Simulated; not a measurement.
# The crystal structure of CaCu₅

CaCu₅, hexagonal, space group P6/mmm (No. 191), a = 5.063 Å and c = 3.991 Å. The picture shows the structure after relaxing cell and atoms with r²SCAN.

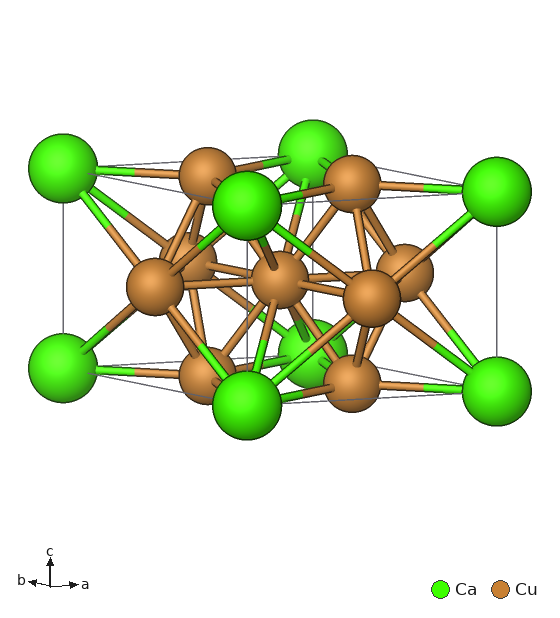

Thin lines mark the conventional cell.

Each Ca has six Cu neighbours, 2.92 Å away. Of the 5 Cu atoms in the cell, 2 have six Cu and three Ca neighbours, six at 2.47 Å and three at 2.92 Å. The other 3 have eight Cu and four Ca neighbours, eight at 2.47–2.53 Å and four at 3.22 Å, at the corners of a distorted icosahedron.

With 1 formula unit in a cell of 88.6 Å³ the density is 6.71 g/cm³. The structure is taken as given: this run doesn't tell whether it is the form that the compound takes at room conditions.

Run time: 65 s on 4 threads of Arm Neoverse V1, shared host (cell relaxation, r2SCAN, CaCu5, 6 atoms, k-mesh 9×9×10, cutoff 500 eV).
